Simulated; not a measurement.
# Quasi-harmonic free energies of LiH

LiH, cubic, space group Fm3̄m (No. 225). Phonons at six volumes (PBE+D3(BJ), Quantum ESPRESSO) give the vibrational free energy that is added to the static energy. Triangles mark the minima; the curves are shifted so that they don't overlap.

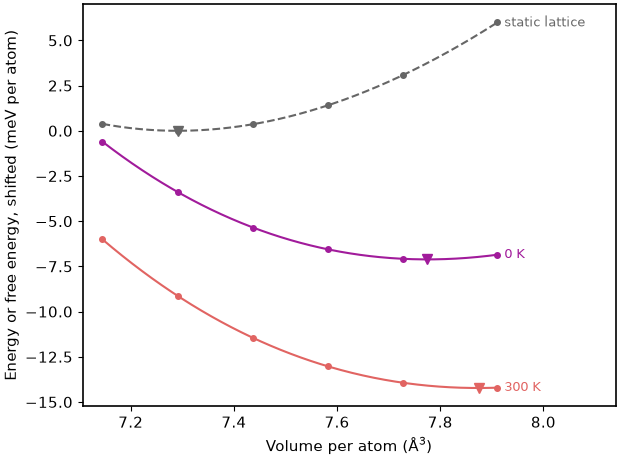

Zero-point vibrations alone move the best volume from 7.29 to 7.77 Å³ per atom, by 6.63 %. At 300 K the minimum lies at 7.87 Å³, 1.3 % above that at 0 K. Where phonons soften on expansion, a larger volume gains entropy, and with temperature that outweighs the elastic cost.

Unless a measurement is named, the values are calculated.

Measured cost of this study's runs, whether or not they are used above (PBE+D3(BJ), LiH, cutoff 45 Ry), on shared hosts:

| program | run | atoms | k-mesh | supercell | hardware | runs | wall time |
| --- | --- | --- | --- | --- | --- | --- | --- |
| Quantum ESPRESSO's pw.x | SCF | 2 | 8×8×8 | – | 8 MPI ranks of Arm Neoverse V1 | 1 | 1.1 s |
| Quantum ESPRESSO's pw.x | cell relaxation | 2 | 10×10×10 | – | 8 MPI ranks of Arm Neoverse V1 | 1 | 3.4 s |
| Quantum ESPRESSO's pw.x | SCF | 2 | 12×12×12 | – | 8 MPI ranks of Arm Neoverse V1 | 6 | 1.2 to 1.3 s each |
| Quantum ESPRESSO's ph.x | phonons by linear response | 2 | 12×12×12 | – | 8 MPI ranks of Arm Neoverse V1 | 6 | 7.8 to 8 s each |
| Quantum ESPRESSO's pw.x | SCF | 128 in the unit cell | 2×2×2 | 4×4×4 | 4 MPI ranks of Arm Neoverse V1 | 7 | 13 to 17 min each |
| Quantum ESPRESSO's d3hess.x | Hessian of the dispersion term | 2 | 12×12×12 | – | 1 thread of Arm Neoverse V1 | 4 | 2.5 to 2.7 s each |

Each time is that of one step. Some steps read the files of earlier runs, which need not all be listed here.

[This study's Quantum ESPRESSO runs used version 7.5.]
